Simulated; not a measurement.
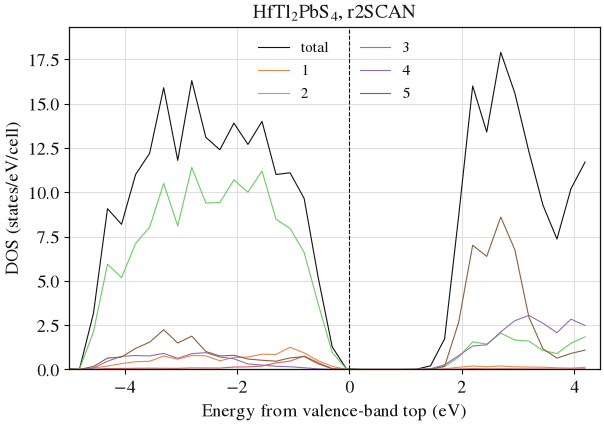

Density of states. Energies are counted from the top of the valence band. The partial curves are projected on Löwdin-orthogonalised atomic shells.

The material is HfTl2PbS4, space group C2/c (No. 15), 16 atoms in the cell, a database entry, rescaled.

Level of theory: DFT with r2SCAN, PAW plane waves, no spin polarisation, 4×4×4 k mesh, 500 eV cutoff, Fermi-Dirac smearing of 0.1 eV.

> The numbered curves are projections. Which is which? The candidates: Hf 5d, Pb 6p, Pb 6s, S 3p, Tl 6s.

1 is Tl 6s; 2 is S 3p; 3 is Pb 6s; 4 is Pb 6p; 5 is Hf 5d.

> Metal or insulator, going by the density of states?

There is a gap; over the k points computed it is 1.15 eV.

Spin-orbit coupling is left out, which matters for Pb and others.

Time and hardware: the run behind this (16 atoms in its input) needed 5.9 min (wall time) on one thread (processor not recorded). The program was a development build.
